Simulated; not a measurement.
# Geometry relaxation, with input and output: NiO₂ (part 1 of 4)

The run: geometry relaxation of NiO₂ (R-3m, 3 atoms in the cell). Method and program: DFT r2SCAN + D3(BJ) with three-body term+U, scalar-relativistic, plane waves, PAW, Ueff = 4.2 eV on Ni d, spin-polarised.

The structure derives from an entry of the Crystallography Open Database. It belongs to a series of runs on one base structure; here: volume × 0.96.

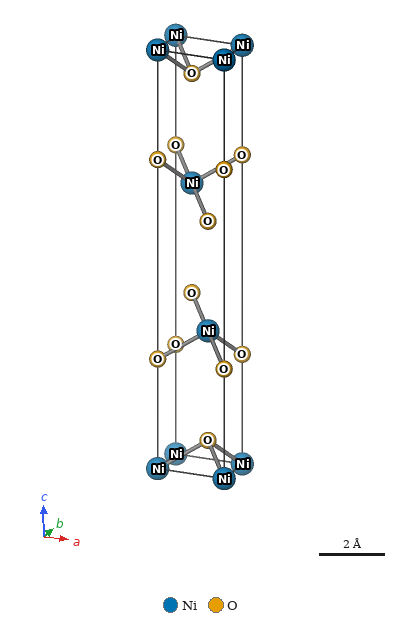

*The structure as given in the input (ball-and-stick view of the cell 3 times as large as that of the calculation, set on its symmetry axes, seen slightly off an axis). An atom can appear more than once, as a periodic image.*

Near neighbours in the periodic cell (some may lie outside the picture): Ni has 6 O at 1.84 Å; O has 3 Ni at 1.84 Å.

Input file:
```yaml
crystal:
  lattice:
    - [2.3810607561, -1.3747085212, -0.0045987306]
    - [2.3810607561, 1.3747085212, -0.0045987306]
    - [-1.5789074758, 0.0, 4.3723732866]
  atoms:
    - { symbol: Ni, position: [0.0, 0.0, 0.0], spin: 0.05 }
    - { symbol: O, position: [0.7382578237, 0.7382578237, 0.2147770125] }
    - { symbol: O, position: [0.2617421763, 0.2617421763, 0.7852229875] }
basis:
  ecutwfc: 500
  ecutrho_ratio: 4
kpoints:
  mp_grid: { grid: [10, 10, 6] }
hamiltonian:
  xc: r2scan
  dispersion: d3bjatm
  hubbard:
    sites:
      - { species: Ni, l: d, u_eff: 4.2, starting_ns: start.occupation_matrices }
    ns_hold: { iters: 6 }
scf:
  occupations: { method: gaussian, width: 0.05 }
  lower_state_search: "off"
output:
  forces: true
  stress: true
  eigenvalues: true
  populations: true
magnetization:
  spin_polarized: true
relax:
  f_tol: 0.01
  max_steps: 40
  cell: { stress_tol: 0.1, fix: [volume] }
```

Command:
```bash
dft run input.yaml --threads 4 --pin off --max-ram 8192MiB --backend cpu --events-out ev --progress --plain --runs-dir out
```

What the program printed:
```
Warning: 8 symmetry operations that the atoms keep within the bar at which the run's group was sought (crystal.symmetry.tolerance 1.0e-5, or twice it) were not taken beside the 4 unitary ones that the detection took (of a slab, those that keep its plane). If the more symmetric cell is meant, write the vectors of crystal.lattice to more decimals, or, with the positions in fractional coordinates, give it by lengths and angles (which lays the cell in the standard orientation, to which the deck's other Cartesian keys then refer), with the lengths that are meant to be equal typed equal, the angles likewise, and each angle that the symmetry fixes typed at its exact value (of a frozen-density pass: in the run whose state it reads). The detection then takes those 8 too, where the atoms keep them as a group. The lattice (crystal.lattice as typed, or as saved on a frozen-density pass laid at its state's geometry) misses each of them by more than the tolerance, the farthest off changing a squared length by the fraction 1.1e-5. The run does not impose them: its cell is that one, or, where this deck is also told that its lattice was moved onto its group, that cell laid onto the operations that were taken. If the cell is strained on purpose, what lies past the tolerance is rightly left out.
Ni: projections on atomic orbitals take those of the free atom [Ne] 3s2 3p6 3d8 4s2, of charge +0.00 (hamiltonian.pseudopotentials.projection_atoms); the dataset's partial waves leave at most 1.6e-6 of an orbital's norm unspanned inside its sphere
O: projections on atomic orbitals take those of the free atom [He] 2s2 2p4, of charge +0.00 (hamiltonian.pseudopotentials.projection_atoms); the dataset's partial waves leave at most 1.9e-8 of an orbital's norm unspanned inside its sphere
hamiltonian.hubbard.sites[].starting_ns: atoms 0 take their starting occupation matrices from start.occupation_matrices, whose run converged (SHA-256 )
Engine: dft, aarch64-unknown-linux-gnu
Pseudopotentials: kind: paw
Pseudopotential: Ni, paw, valence charge 18, recommended cutoff 500 eV (meta_gga), Ni.paw
Pseudopotential: O, paw, valence charge 6, recommended cutoff 500 eV (meta_gga), O.paw
Functional definition: r2SCAN
  parameter k0 = 0.174
  parameter k1 = 0.065
  parameter a1 = 4.9479
  exchange = r2scan_x(k0 = k0, k1 = k1, a1 = a1)
  correlation = r2scan_c
Crystal: 3 atoms, lattice volume = 28.604 Å³
Basis set: ecut = 500 eV, 693 PW (Γ), exchange–correlation on 96×96×144 points (64 copies of the dense FFT grid, shifted against one another)
Bands: 20, of which v1, the nominal top of the filled ones, is band 15 counted from 1 (14 counted from 0)
Symmetry: 4 space group operations
Space group: C2/m (ITA 12), of the structure as read, at distance tolerance 1.5e-5 Å
Magnetic group: BNS 12.58 (UNI 65), of the structure as read, at distance tolerance 1.5e-5 Å
k-points: 172 of 600
Non-local potential: Ni, projectors of the file, l = 0: 3, l = 1: 2, l = 2: 3, l = 3: 1
Non-local potential: O, projectors of the file, l = 0: 2, l = 1: 2, l = 2: 1
PAW form: soft (Blöchl's): semilocal exchange-correlation on the pseudo side does not see the compensation charge
PAW frozen core: Ni, regenerated for the run's functional (the file was generated under x = pbe(κ = 0.804, μ = 0.2195149727645171), c = pbe(β = 0.06672455060314922))
PAW frozen core: O, regenerated for the run's functional (the file was generated under x = pbe(κ = 0.804, μ = 0.2195149727645171), c = pbe(β = 0.06672455060314922))
PAW one-centre angular grid: Ni, 590 points (default); XC on 160 Gauss nodes
PAW one-centre angular grid: O, 302 points (default); XC on 160 Gauss nodes
Initial density: superposition of atomic densities (chi_scale 0.1, normalization cell, long waves kept (reshape's long-wave potential 0.14 eV rms))
Starting moments: Σ|m| = 0.05 μB on 1 of 3 sites
Initial wavefunctions: pseudopotential atomic-orbital guess
Functional: x = r2scan, c = r2scan; τ floored in thin density (d = 2e-4 eV/Å³)
```

Cost: the run behind this (3 atoms in its input) took 42 s (wall time) on 4 threads of Arm Neoverse V2, with a peak memory of 0.64 GiB. The host was shared, so the time is rough. The program was a development build.
